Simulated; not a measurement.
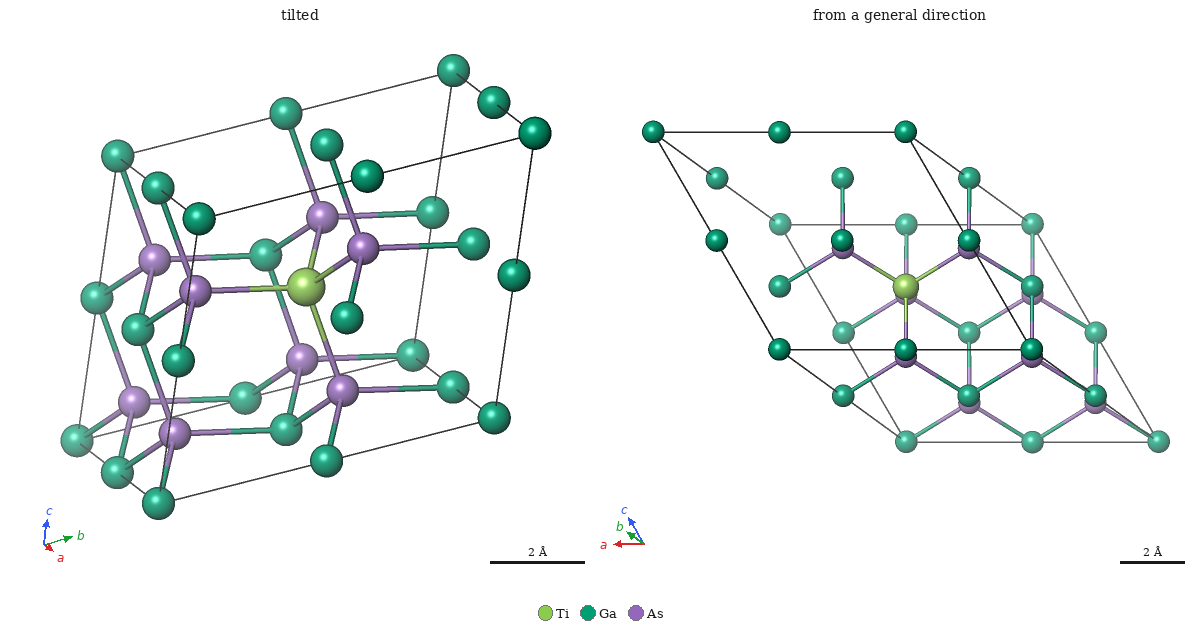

An orthographic ball-and-stick view of the structure, slightly off an axis and from a general direction. The lines enclose the supercell; boundary atoms appear with their images. The host is GaAs, in a cell of 16 sites, and the cell carries a charge of -1.

Describe the defect.

Answer. Titanium on a gallium site (a substitutional impurity). It is bonded to four As in a tetrahedral arrangement at about 2.4 Å.

Level of theory: DFT LDA, scalar-relativistic, plane waves, PAW. Settings were a kinetic-energy cutoff of 420 eV, a 3×3×3 k-point grid, Gaussian smearing of 0.02 eV, collinear spins.

Does a spin moment come with the defect?

Answer. Yes, a net moment of 1.1 μB per cell in this solution, though bands are partly filled on the k-mesh, so it needn't be a moment of the defect.

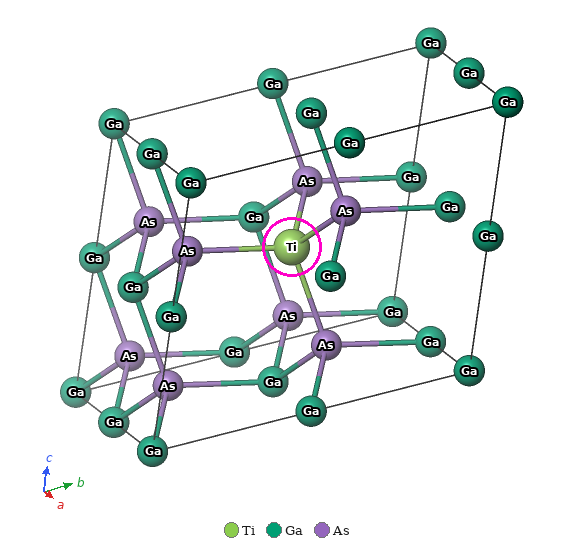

The same cell with a ring at the defect's site.

The atoms were relaxed in the host's cell with DFT LDA, scalar-relativistic, plane waves, PAW.

The LDA relaxation behind this (16 atoms in its input) needed 4.3 min (wall time) on 4 threads of Intel Xeon at 2.7 GHz, with a peak memory of 1.9 GiB. Command: `dft run input.yaml --threads 4 --pin off --max-ram 8192MiB --backend cpu --events-out ev --progress --plain --runs-dir out`. The machine was shared with other jobs. The program was a development build.
